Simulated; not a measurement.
# CdS (Greenockite, P6_3mc): energy less the reference against strain, fitted and tested on a withheld row

The database entry behind the starting cell differs from later determinations by our own check (about 0.35 % long), so it need not match the best structure at ambient conditions.

System: CdS (Greenockite, P6_3mc), 2 S and 2 Cd in the cell. From the study “CdS (Greenockite, P6_3mc): modes against biaxial strain in the (0001) plane, that of a and b”.

Method: DFT LDA, scalar-relativistic, plane waves, PAW; PAW set soft_1. Settings shared by all rows: cutoff 420 eV. The PAW files were made for PBE; the program adapts parts of them to the functional of the run, but their partial waves stay those of PBE, an approximation that was not tested in this session. Only the zone centre was solved, so an instability at another wavevector cannot show here.

Stress is positive in compression; energies are extrapolated to zero smearing, and E0 is that at rest; the axis is the normal of the plane; the edges not held and the atoms are relaxed in each cell.

The table, with one value held back:

| strain (%) | energy less the reference (meV/atom) |
| --- | --- |
| -4 | 24.92 |
| -3 | 13.96 |
| -2 | ? |
| -1 | 1.53 |
| 0 | 0.00 |
| 1 | 1.52 |
| 2 | 6.00 |
| 3 | 13.33 |
| 4 | 23.34 |

Q: Choose a law, fit it, and give the withheld energy less the reference (strain = -2 %).

**Law.** Counted from rest, the energy starts with the square of the strain, and a cubic term holds the first anharmonic part. In symbols, E = c2 x² + c3 x³, x in %, with energy less the reference in meV/atom.

**Fit.** Least squares on 7 rows gives c2 = 1.5104 and c3 = -0.012194.

| strain (%) | computed | fit | computed − fit |
| --- | --- | --- | --- |
| -4 | 24.92 | 24.947 | -0.027 |
| -3 | 13.96 | 13.923 | 0.037 |
| -1 | 1.53 | 1.523 | 0.007 |
| 1 | 1.52 | 1.498 | 0.022 |
| 2 | 6.00 | 5.944 | 0.056 |
| 3 | 13.33 | 13.264 | 0.066 |
| 4 | 23.34 | 23.386 | -0.046 |

The cubic term is negative, so stretching costs less than compression of the same size.

**Prediction.** At strain = -2 % the law predicts 6.139 meV/atom. The computed value is 6.17 meV/atom, 0.031 above the prediction. The row lies between fitted rows, so this is an interpolation. The miss is smaller than the rms residual of the fit, 0.042.

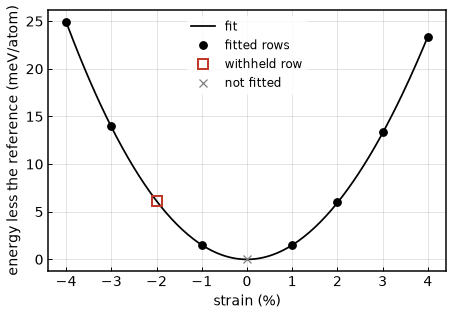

The rows, the fitted law and the withheld row.

Measured cost of this study's runs, whether or not they are used above (LDA, CdS, 4 atoms, cutoff 420 eV), all on 8 threads of Arm Neoverse N1, shared host:

| run | k-mesh | runs | wall time |
| --- | --- | --- | --- |
| cell relaxation | 9×9×4 | 1 | 13 s |
| cell relaxation | 15×15×8 | 9 | 19 to 45 s each |
| DFPT phonons | 15×15×8 | 9 | 6 to 6.7 min each |

[Hosts, paths, dates, database ids (printed as entryN), source tags and the programs' standing remarks are cut or masked in the printed files.]
